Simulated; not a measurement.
**Charge state +1 of Br_F in MgF2 (P4_2/mnm)**

One charge state (+1) of a substitutional impurity in MgF2 (P4_2/mnm), run in a cell of 72 host atoms with 1 F taken out and 1 Br put in.

Main program and level: unnamed code; plane-wave PAW DFT, PBEsol; relaxation and single points of a defect supercell at fixed charge in a uniform background.

### 1. Set-up

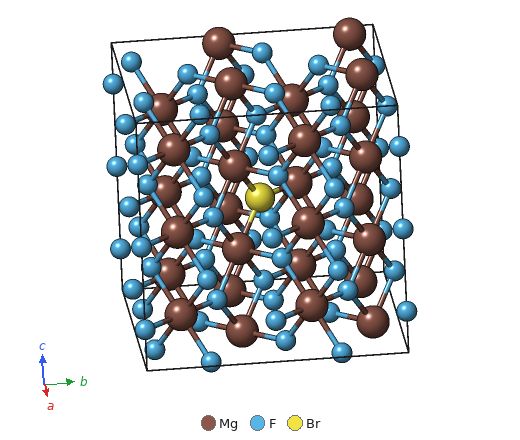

The cell as given, slightly off an axis (magnesium brown, fluorine blue, bromine yellow). Bonds to atoms that aren't drawn are left out. Some periodic images of atoms are drawn too.

The cell holds 72 atoms: 24 Mg, 47 F and 1 Br. Cell: a = 9.279 Å, b = 9.279 Å, c = 9.191 Å, α = 90.0°, β = 90.0°, γ = 90.0°. It derives from MgF2 (space group P4_2/mnm). Nearest the centre at fractional (0.402, 0.598, 0.500): Br28 at 0.00 Å, Mg25 at 1.99 Å, Mg62 at 2.00 Å, Mg68 at 2.00 Å, F48 at 2.58 Å, F29 at 2.82 Å, F15 at 2.82 Å, F35 at 2.82 Å. The cell carries charge +1.

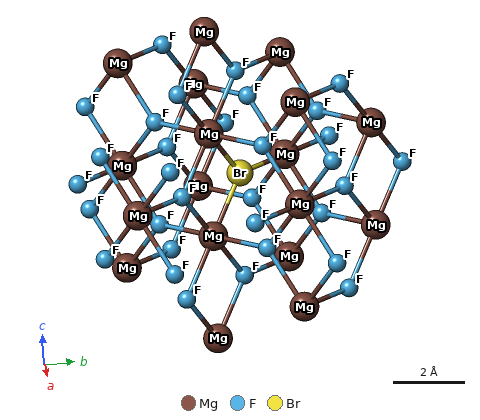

The atoms within 5 Å of the centre.

The host's dielectric constants go in as inputs: (2.03, 2.03, 2.06) for the electrons alone, (5.73, 5.73, 4.84) with the ions, from a response run on this crystal (DFPT, PBEsol) at that run's own cell.

The cell's shortest repeat is 9.2 Å.

Spin is on, and the cell's moment is fixed at 1 μB.

### 2. Relaxing the atoms, PBEsol

Random displacements of about 0.05 Å break the site symmetry at the start, so that the relaxation can reach a distorted minimum if there is one. Forces are taken at one point at (¼, ¼, ¼). The cell holds 1 electron fewer than the neutral one, with a uniform background that keeps it neutral on the whole. The electron count is odd, so at least one spin is unpaired; this run locks the moment at 1 μB.

The input, qp1_M1.relax/input.yaml:

```yaml
crystal:
  lattice:
    - [9.27873723, 0.0, 0.0]
    - [0.0, 9.27873723, 0.0]
    - [0.0, 0.0, 9.19092355]
  atoms:
    - { symbol: Mg, position: [0.25, 0.25, 0.16666667] }
    - { symbol: Mg, position: [0.0, 0.0, 0.0] }
    - { symbol: F, position: [0.34826869, 0.34826869, 0.0] }
    - { symbol: F, position: [0.40173131, 0.09826869, 0.16666667] }
    - { symbol: F, position: [0.15173131, 0.15173131, 0.0] }
    - { symbol: F, position: [0.09826869, 0.40173131, 0.16666667] }
    - { symbol: Mg, position: [0.25, 0.25, 0.5] }
    - { symbol: Mg, position: [0.0, 0.0, 0.33333333] }
    - { symbol: F, position: [0.34826869, 0.34826869, 0.33333333] }
    - { symbol: F, position: [0.40173131, 0.09826869, 0.5] }
    - { symbol: F, position: [0.15173131, 0.15173131, 0.33333333] }
    - { symbol: F, position: [0.09826869, 0.40173131, 0.5] }
    - { symbol: Mg, position: [0.25, 0.25, 0.83333333] }
    - { symbol: Mg, position: [0.0, 0.0, 0.66666667] }
    - { symbol: F, position: [0.34826869, 0.34826869, 0.66666667] }
    - { symbol: F, position: [0.40173131, 0.09826869, 0.83333333] }
    - { symbol: F, position: [0.15173131, 0.15173131, 0.66666667] }
    - { symbol: F, position: [0.09826869, 0.40173131, 0.83333333] }
    - { symbol: Mg, position: [0.25, 0.75, 0.16666667] }
    - { symbol: Mg, position: [0.0, 0.5, 0.0] }
    - { symbol: F, position: [0.34826869, 0.84826869, 0.0] }
    - { symbol: F, position: [0.40173131, 0.59826869, 0.16666667] }
    - { symbol: F, position: [0.15173131, 0.65173131, 0.0] }
    - { symbol: F, position: [0.09826869, 0.90173131, 0.16666667] }
    - { symbol: Mg, position: [0.25, 0.75, 0.5] }
    - { symbol: Mg, position: [0.0, 0.5, 0.33333333] }
    - { symbol: F, position: [0.34826869, 0.84826869, 0.33333333] }
    - { symbol: Br, position: [0.40173131, 0.59826869, 0.5] }
    - { symbol: F, position: [0.15173131, 0.65173131, 0.33333333] }
    - { symbol: F, position: [0.09826869, 0.90173131, 0.5] }
    - { symbol: Mg, position: [0.25, 0.75, 0.83333333] }
    - { symbol: Mg, position: [0.0, 0.5, 0.66666667] }
    - { symbol: F, position: [0.34826869, 0.84826869, 0.66666667] }
    - { symbol: F, position: [0.40173131, 0.59826869, 0.83333333] }
    - { symbol: F, position: [0.15173131, 0.65173131, 0.66666667] }
    - { symbol: F, position: [0.09826869, 0.90173131, 0.83333333] }
    - { symbol: Mg, position: [0.75, 0.25, 0.16666667] }
    - { symbol: Mg, position: [0.5, 0.0, 0.0] }
    - { symbol: F, position: [0.84826869, 0.34826869, 0.0] }
    - { symbol: F, position: [0.90173131, 0.09826869, 0.16666667] }
    - { symbol: F, position: [0.65173131, 0.15173131, 0.0] }
    - { symbol: F, position: [0.59826869, 0.40173131, 0.16666667] }
    - { symbol: Mg, position: [0.75, 0.25, 0.5] }
    - { symbol: Mg, position: [0.5, 0.0, 0.33333333] }
    - { symbol: F, position: [0.84826869, 0.34826869, 0.33333333] }
    - { symbol: F, position: [0.90173131, 0.09826869, 0.5] }
    - { symbol: F, position: [0.65173131, 0.15173131, 0.33333333] }
    - { symbol: F, position: [0.59826869, 0.40173131, 0.5] }
    - { symbol: Mg, position: [0.75, 0.25, 0.83333333] }
    - { symbol: Mg, position: [0.5, 0.0, 0.66666667] }
    - { symbol: F, position: [0.84826869, 0.34826869, 0.66666667] }
    - { symbol: F, position: [0.90173131, 0.09826869, 0.83333333] }
    - { symbol: F, position: [0.65173131, 0.15173131, 0.66666667] }
    - { symbol: F, position: [0.59826869, 0.40173131, 0.83333333] }
    - { symbol: Mg, position: [0.75, 0.75, 0.16666667] }
    - { symbol: Mg, position: [0.5, 0.5, 0.0] }
    - { symbol: F, position: [0.84826869, 0.84826869, 0.0] }
    - { symbol: F, position: [0.90173131, 0.59826869, 0.16666667] }
    - { symbol: F, position: [0.65173131, 0.65173131, 0.0] }
    - { symbol: F, position: [0.59826869, 0.90173131, 0.16666667] }
    - { symbol: Mg, position: [0.75, 0.75, 0.5] }
    - { symbol: Mg, position: [0.5, 0.5, 0.33333333] }
    - { symbol: F, position: [0.84826869, 0.84826869, 0.33333333] }
    - { symbol: F, position: [0.90173131, 0.59826869, 0.5] }
    - { symbol: F, position: [0.65173131, 0.65173131, 0.33333333] }
    - { symbol: F, position: [0.59826869, 0.90173131, 0.5] }
    - { symbol: Mg, position: [0.75, 0.75, 0.83333333] }
    - { symbol: Mg, position: [0.5, 0.5, 0.66666667] }
    - { symbol: F, position: [0.84826869, 0.84826869, 0.66666667] }
    - { symbol: F, position: [0.90173131, 0.59826869, 0.83333333] }
    - { symbol: F, position: [0.65173131, 0.65173131, 0.66666667] }
    - { symbol: F, position: [0.59826869, 0.90173131, 0.83333333] }
  host:
    repeats: [2, 2, 3]
    atoms:
      - { symbol: Mg, position: [0.5, 0.5, 0.5] }
      - { symbol: Mg, position: [0.0, 0.0, 0.0] }
      - { symbol: F, position: [0.69653738, 0.69653738, 0.0] }
      - { symbol: F, position: [0.80346262, 0.19653738, 0.5] }
      - { symbol: F, position: [0.30346262, 0.30346262, 0.0] }
      - { symbol: F, position: [0.19653738, 0.80346262, 0.5] }
total_charge: 1
basis:
  ecutwfc: 420
  xc_grid: 2
hamiltonian:
  xc: pbesol
  pseudopotentials: { kind: paw, paw: { folder: soft_1 }, xc_functional: pbe }
kpoints:
  mp_grid: { grid: [1, 1, 1], shift: [0.25, 0.25, 0.25] }
magnetization:
  spin_polarized: true
  initial_magnetization: 1
  spin_locking: { lock_magnetization: hard }
scf:
  occupations: { method: fixed }
  max_iter: 100
output:
  forces: true
  charged_corrections:
    epsilon: [2.03, 2.03, 2.06]
    static_epsilon: [5.73, 5.73, 4.84]
    defect_position: [0.401731, 0.598269, 0.5]
relax:
  f_tol: 0.02
  max_steps: 80
  random_displacement: { amplitude: 0.05, seed: 8176 }
checkpoint:
  write: "../qp1_M1.relax.run"
  compress: false
  write_wavefunctions: true
  write_every: 100000
```

Launch:

```sh
> dft run input.yaml --threads 4 --pin off --max-ram 7536MiB --backend cpu --events-out ev --progress --plain --runs-dir out
```

Numbers of over 12 decimals in the logs are rounded to 6 here.

Log:

```text
[... repeated set-up lines and file paths are left out, and long positions are rounded to six places ...]
Engine: dft, aarch64-unknown-linux-gnu
Pseudopotentials: kind: paw
Pseudopotential: Mg, paw, valence charge 10, recommended cutoff 420 eV (normal), soft_1/Mg.paw
Pseudopotential: F, paw, valence charge 7, recommended cutoff 420 eV (normal), soft_1/F.paw
Pseudopotential: Br, paw, valence charge 7, recommended cutoff 420 eV (normal), soft_1/Br.paw
Functional definition: PBEsol
  exchange = pbesol_x
  correlation = pbesol_c
Crystal: 72 atoms, lattice volume = 791.292 Å³
Basis set: ecut = 420 eV, 15483 PW (Γ), exchange–correlation on 128×128×128 points (8 copies of the dense FFT grid, shifted against one another)
Bands: 360, of which v1, the nominal top of the filled ones, is band 288 counted from 1 (287 counted from 0)
Symmetry: 1 space group operations
k-points: 1
Non-local potential: Mg, projectors of the file, l = 0: 3, l = 1: 2, l = 2: 1
Non-local potential: F, projectors of the file, l = 0: 2, l = 1: 2, l = 2: 1
Non-local potential: Br, projectors of the file, l = 0: 2, l = 1: 2, l = 2: 2
PAW form: soft (Blöchl's): semilocal exchange-correlation on the pseudo side does not see the compensation charge
PAW frozen core: Mg, regenerated for the run's functional, and the local potential with it (the file was generated under x = pbe(κ = 0.804, μ = 0.219515), c = pbe(β = 0.066725))
PAW frozen core: F, regenerated for the run's functional, and the local potential with it (the file was generated under x = pbe(κ = 0.804, μ = 0.219515), c = pbe(β = 0.066725))
PAW frozen core: Br, regenerated for the run's functional, and the local potential with it (the file was generated under x = pbe(κ = 0.804, μ = 0.219515), c = pbe(β = 0.066725))
PAW one-centre angular grid: Mg, 110 points (default); XC on 64 Gauss nodes
PAW one-centre angular grid: F, 110 points (default); XC on 64 Gauss nodes
PAW one-centre angular grid: Br, 110 points (default); XC on 64 Gauss nodes
Initial density: superposition of atomic densities (chi_scale 0.1, normalization cell, long waves kept (reshape's long-wave potential 0.38 eV rms))
Starting moments: Σ|m| = 1 μB on 72 of 72 sites
Initial wavefunctions: pseudopotential atomic-orbital guess
Functional: x = pbesol(κ = 0.804, μ = 0.123457), c = pbesol(β = 0.046)
SCF iter   1: F=—  HF=-86390.962726 eV  |F-HF|=—  |Δ(HF+E_count)|=         —  Δρ=6.10e-2 (↑5.81e-2 ↓6.10e-2)  dr2=8.08e1  dr2_m=9.83e-2  M=1.000 μB ∫|m|=1.043 μB  β_m=0.30  ethr=3.10e-3  ⟨swp⟩=5.0  Hψ=2146  notcnv=0  defer=136
preconditioner: auto → Resta (q_TF=auto, 2.587 Å⁻¹)  ε∞=3.0  [insulator: Δε(μ)=0.171 eV  Ē_g=18.107 eV  n_scr=250 (ndim 8)  ℏωp=25.8 eV  f_vac=0.002  ε∞_Penn≈3.0]
spin=Collinear: Resta preconditioning applied to the charge; magnetization (m = ρ↑ − ρ↓) channel mixes plain (no charge-response kernel on spin).
SCF iter   2: F=—  HF=-86372.234609 eV  |F-HF|=—  |Δ(HF+E_count)|=    1.87e1  Δρ=3.60e-2 (↑3.43e-2 ↓3.60e-2)  dr2=3.27e1  dr2_m=2.47e-2  M=1.000 μB ∫|m|=1.045 μB  β_m=0.50  ethr=3.10e-3  ⟨swp⟩=2.0  Hψ=1304  notcnv=0  defer=136
SCF iter   3: F=—  HF=-86363.212634 eV  |F-HF|=—  |Δ(HF+E_count)|=    9.02e0  Δρ=1.40e-2 (↑1.00e-2 ↓1.40e-2)  dr2=4.85e0  dr2_m=1.86e-1  M=1.000 μB ∫|m|=1.147 μB  β_m=0.62  ethr=3.10e-3  ⟨swp⟩=3.0  Hψ=1308  notcnv=0  defer=140
SCF iter   4: F=—  HF=-86362.379429 eV  |F-HF|=—  |Δ(HF+E_count)|=   8.33e-1  Δρ=1.06e-2 (↑4.65e-3 ↓1.06e-2)  dr2=2.33e0  dr2_m=1.27e-1  M=1.000 μB ∫|m|=1.101 μB  β_m=0.57  ethr=8.44e-4  ⟨swp⟩=2.0  Hψ=1063  notcnv=0  defer=139
SCF iter   5: F=—  HF=-86362.214152 eV  |F-HF|=—  |Δ(HF+E_count)|=   1.65e-1  Δρ=5.77e-3 (↑2.25e-3 ↓5.77e-3)  dr2=6.01e-1  dr2_m=4.27e-2  M=1.000 μB ∫|m|=1.106 μB  β_m=0.55  ethr=4.05e-4  ⟨swp⟩=2.5  Hψ=829  notcnv=0  defer=139
SCF iter   6: F=—  HF=-86362.138190 eV  |F-HF|=—  |Δ(HF+E_count)|=   7.60e-2  Δρ=2.91e-3 (↑1.05e-3 ↓2.91e-3)  dr2=1.75e-1  dr2_m=1.50e-2  M=1.000 μB ∫|m|=1.093 μB  β_m=0.64  ethr=1.05e-4  ⟨swp⟩=2.5  Hψ=973  notcnv=0  defer=141
SCF iter   7: F=—  HF=-86362.129689 eV  |F-HF|=—  |Δ(HF+E_count)|=   8.50e-3  Δρ=1.35e-3 (↑4.42e-4 ↓1.35e-3)  dr2=3.00e-2  dr2_m=2.97e-3  M=1.000 μB ∫|m|=1.077 μB  β_m=0.76  ethr=3.04e-5  ⟨swp⟩=2.5  Hψ=682  notcnv=0  defer=140
SCF iter   8: F=—  HF=-86362.132787 eV  |F-HF|=—  |Δ(HF+E_count)|=   3.10e-3  Δρ=9.39e-4 (↑5.85e-4 ↓9.39e-4)  dr2=1.18e-2  dr2_m=4.98e-4  M=1.000 μB ∫|m|=1.079 μB  β_m=0.60  ethr=5.22e-6  ⟨swp⟩=3.0  Hψ=968  notcnv=0  defer=141
SCF iter   9: F=—  HF=-86362.131156 eV  |F-HF|=—  |Δ(HF+E_count)|=   1.63e-3  Δρ=2.95e-4 (↑1.28e-4 ↓2.95e-4)  dr2=1.12e-3  dr2_m=1.05e-4  M=1.000 μB ∫|m|=1.079 μB  β_m=0.65  ethr=2.04e-6  ⟨swp⟩=3.0  Hψ=909  notcnv=0  defer=141
SCF iter  10: F=—  HF=-86362.132915 eV  |F-HF|=—  |Δ(HF+E_count)|=   1.76e-3  Δρ=1.31e-4 (↑6.52e-5 ↓1.31e-4)  dr2=1.81e-4  dr2_m=2.06e-5  M=1.000 μB ∫|m|=1.079 μB  β_m=0.63  ethr=1.94e-7  ⟨swp⟩=2.0  Hψ=1035  notcnv=0  defer=141
SCF iter  11: F=—  HF=-86362.132937 eV  |F-HF|=—  |Δ(HF+E_count)|=   2.21e-5  Δρ=7.05e-5 (↑2.63e-5 ↓7.05e-5)  dr2=7.46e-5  dr2_m=6.65e-6  M=1.000 μB ∫|m|=1.079 μB  β_m=0.65  ethr=3.15e-8  ⟨swp⟩=2.0  Hψ=961  notcnv=0  defer=141
[...]
relax step   3: F+E_penalty+E_count = -86367.44588238 eV  Δ(F+E_penalty+E_count) = -1.159e0 eV  max|allowed force component| = 2.029e0 eV/Å  Δτ_max = 0.2000 Å  (6 SCF iters, dr2 threshold 1.00e-4 eV, accepted)
relax step   4: F+E_penalty+E_count = -86368.02696382 eV  Δ(F+E_penalty+E_count) = -5.811e-1 eV  max|allowed force component| = 5.635e-1 eV/Å  Δτ_max = 0.2000 Å  (7 SCF iters, dr2 threshold 1.00e-4 eV, accepted)
relax step   5: F+E_penalty+E_count = -86368.10387850 eV  Δ(F+E_penalty+E_count) = -7.691e-2 eV  max|allowed force component| = 2.142e-1 eV/Å  Δτ_max = 0.1657 Å  (7 SCF iters, dr2 threshold 2.45e-5 eV, accepted)
relax step   6: F+E_penalty+E_count = -86368.13913941 eV  Δ(F+E_penalty+E_count) = -3.526e-2 eV  max|allowed force component| = 4.869e-2 eV/Å  Δτ_max = 0.0535 Å  (6 SCF iters, dr2 threshold 3.54e-6 eV, accepted)
[...]
relax step   7: F+E_penalty+E_count = -86368.14241958 eV  Δ(F+E_penalty+E_count) = -3.280e-3 eV  max|allowed force component| = 1.745e-2 eV/Å  Δτ_max = 0.0163 Å  (7 SCF iters, accepted)
NSCF: frozen V_eff on 1 k-points
the band table was solved once a step of the walk had ended and its energy, with any forces and stress, was formed, with the checks that follow a solve (3036 applications of the Hamiltonian). They found nothing against the state; [...]
SCF converged after 7 iterations
Stability checked in part: among states of this total moment the steps that led to this state did not find it unstable. No probe was made; neither looks for a lower state of another moment (fixed_total_moment; see scf.lower_state_search)
Magnetization: 1.0000 μB (288.0000 up, 287.0000 down)
Absolute magnetization: 1.0754 μB (∫|ρ↑−ρ↓|, with the PAW one-centre terms)
Spin contamination: 0.0014 ħ² per cell (⟨S²⟩ above its minimum at these occupations)
Per-site moments (μB) at R_I (Å): [(0.000112051, 0.820329), (-8.656854162332581e-6, 0.817150), (0.000214405, 0.819148), [... 69 left out ...]
Free energy (F): -86368.142420 eV
Harris-Foulkes:  -86368.142420 eV  (|F-HF|=3.75e-9)
Internal energy: -86368.142420 eV  (E = F + TS)
E sigma→0 (E₀):  -86368.142420 eV
Fermi energy:    2.917283 (↑ 2.724542, ↓ 2.917283) eV
--- Per-component energies (eV) ---
  E_band       = -9734.052018
  E_kinetic    = 11181.350023
  E_local      = -66034.154684  (includes V_loc(G=0)·N_el)
  E_nonlocal   = 8851.730999
  E_hartree    = 23138.078827
  E_xc         = -4422.017702
  E_vxc        = -5569.156027  (∫ρ·V_xc dr)
  E_paw        = -18542.938491  (= ΣΔE_a)
  E_vpaw       = -4440.011038  (= ΣTr[D̂ρ^β])
  E_aug_tail   = 0.029356  (compensation charges beyond the density's cutoff)
  E_ewald      = -40543.720520
  E_core_change = 3.499772  (= ΣΔE_core)
  E_smearing   = -0.000000  (= −TS)
  E_closure    = -0.000000  (closes the sum)
  E_deformation_potential = 13.067797  (in the stress; not in F)
  Σ components = -86368.142420   (vs F -86368.142420, Δ=0.00e0)
--- Forces (eV/Å), atoms counted from 1 ---
  atom   1  Mg     0.00198561     0.00481097     0.01036347
  atom   2  Mg     0.00414450    -0.00172747    -0.00044319
  [... 12 atoms left out ...]
  atom  15  F     -0.00109567    -0.00255968     0.01163985
  [... 9 atoms left out ...]
  atom  25  Mg     0.00785299    -0.01001244     0.00086294
  [... 2 atoms left out ...]
  atom  28  Br     0.00010552    -0.00016287     0.00161385
  atom  29  F      0.00137179     0.00343072     0.00430076
  [... 3 atoms left out ...]
  atom  33  F     -0.00503847    -0.00004737    -0.00383425
  [... 1 atom left out ...]
  atom  35  F      0.00292587     0.00391653    -0.00347872
  [... 12 atoms left out ...]
  atom  48  F     -0.00004985     0.00121281    -0.00072975
  [... 13 atoms left out ...]
  atom  62  Mg    -0.00015484    -0.00112569     0.01731732
  [... 5 atoms left out ...]
  atom  68  Mg     0.00168337    -0.00105759    -0.01744515
  [... 2 atoms left out ...]
  atom  71  F      0.00400094     0.00178686     0.01037027
  [... 1 atom left out ...]
  max |Σ_I F_I| component: 3.30e-5 eV/Å
--- Charged-cell corrections in eV (Makov–Payne, q = +1.000 e, ε = [5.730, 5.730, 4.840]) ---
  F (periodic)     = -86368.142420  (uncorrected; the corrections below are reported, never added to it)
  E_corr1          = +0.406973  (monopole, q²α_M/2ε̄L, of the cell on which ε is isotropic)
  F Makov-Payne    = -86367.735447  (F + E_corr1; no measured alignment; for a localised charge, not one spread in a band: unchecked)
  no potential alignment in this run, which stands beside a crystal: run the host's input off dft write-host-input, and read the two finished runs by dft place-levels (neither reads a slab, a wire or a sheet, whose cell leaves a vacuum)
--- Band table (eV) ---
  k-point 0 ↑: bands = ["-68.3583", "-68.3568", "-68.2854", "-68.0235", [... 352 left out ...] "18.0022", "18.0385", "18.0717", "18.1231"]
  k-point 0 ↓: bands = ["-68.3592", "-68.3576", "-68.2864", "-68.0236", [... 352 left out ...] "18.0142", "18.0456", "18.0769", "18.1304"]
--- Relaxed structure (7 steps of the walk, 7 accepted, 0 SCFs on fresh bases) ---
  F+E_penalty+E_count = -86368.14241958 eV   max|allowed force component| = 1.745e-2 eV/Å
  atoms:
    - { symbol: Mg, position: [0.249783, 0.249310, 0.165060] }
    - { symbol: Mg, position: [0.005388, -0.005179, -8.250424165377943e-5] }
    [... 12 atoms left out ...]
    - { symbol: F, position: [0.357677, 0.343632, 0.665881] }
    [... 9 atoms left out ...]
    - { symbol: Mg, position: [0.212561, 0.786851, 0.499917] }
    [... 2 atoms left out ...]
    - { symbol: Br, position: [0.391816, 0.604601, 0.499828] }
    - { symbol: F, position: [0.139849, 0.663895, 0.335064] }
    [... 3 atoms left out ...]
    - { symbol: F, position: [0.337379, 0.858250, 0.664073] }
    [... 1 atom left out ...]
    - { symbol: F, position: [0.140302, 0.663509, 0.664604] }
    [... 12 atoms left out ...]
    - { symbol: F, position: [0.605592, 0.395301, 0.499949] }
    [... 13 atoms left out ...]
    - { symbol: Mg, position: [0.527416, 0.472674, 0.313577] }
    [... 5 atoms left out ...]
    - { symbol: Mg, position: [0.527828, 0.473283, 0.686242] }
    [... 2 atoms left out ...]
    - { symbol: F, position: [0.656450, 0.643256, 0.666353] }
    [... 1 atom left out ...]
```

Run time: 3.7 min. Hardware: 4 threads of Arm Neoverse V1, shared host; peak memory 3.1 GiB; 14 min of CPU time.

Step by step:

```tsv
step	energy less that of the first step (eV)	largest force component (eV/Å)
1	0.0000	9.6978
2	-4.1540	3.0685
3	-5.3129	2.0293
4	-5.8940	0.5635
5	-5.9709	0.2142
6	-6.0062	0.0487
7	-6.0095	0.0174
```

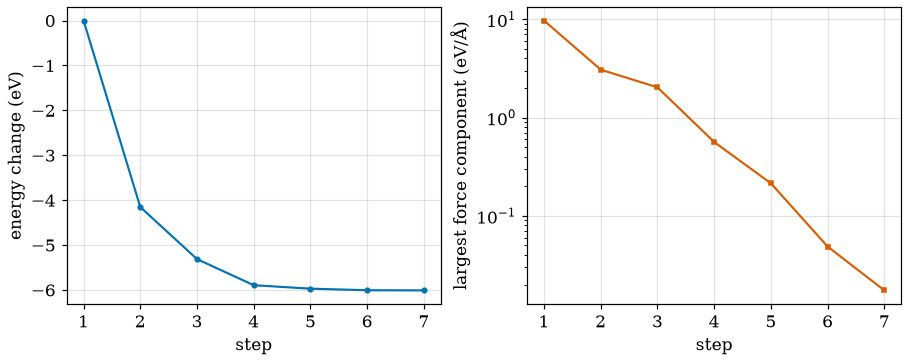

Energy and largest force along the relaxation.

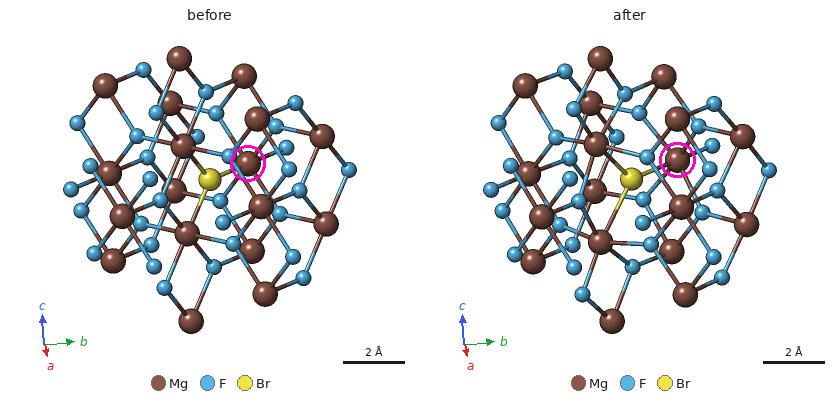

Before and after: the atoms that start within 5 Å of the centre. Mg25, which moves most, is ringed if it is among them.

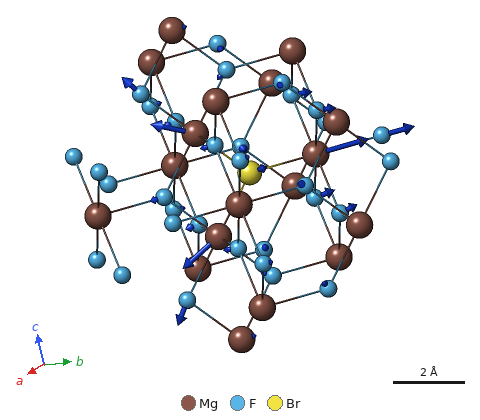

Displacements in the relaxation from the typed sites near the centre, exaggerated, the mean shift taken out; the longest in the cell stands for 0.49 Å.

The atoms that moved most (Å, from the sites as typed, ahead of the random displacement, the mean shift of all atoms taken out):

```tsv
atom	dx	dy	dz	length
Mg25	-0.350	0.344	0.000	0.490
Mg62	0.252	-0.252	-0.181	0.399
Mg68	0.256	-0.246	0.181	0.398
F30	-0.201	0.217	0.000	0.296
F42	0.091	-0.084	-0.179	0.218
F54	0.089	-0.085	0.178	0.217
F29	-0.113	0.115	0.017	0.162
F35	-0.108	0.111	-0.018	0.156
```

The largest force component ends at 0.0174 eV/Å, within the tolerance of 0.02 eV/Å. The energy fell by 6.01 eV, counted from the randomly displaced start.

Neighbours of Br28 at the end:

```tsv
atom	distance (Å)
Mg25	2.372
Mg62	2.452
Mg68	2.452
F48	2.776
F35	2.835
F27	2.835
F29	2.839
F33	2.841
F15	2.880
F9	2.887
```

[end of part 1 of 2]

[Logs are printed without paths, hosts, clocks, repeated set-up lines and the standing remarks that a program may print on its own settings, such as how far it seeks lower states.]

[Hosts, paths, dates, database ids (printed as entryN), source tags and the programs' standing remarks are cut or masked in the printed files.]

[A defect's name tells the site on which it was built; relaxed atoms can leave that site.]

[For some hosts the program warned that the k-mesh of the response run may be too coarse for force constants and the static dielectric constant; such warnings are not shown here.]
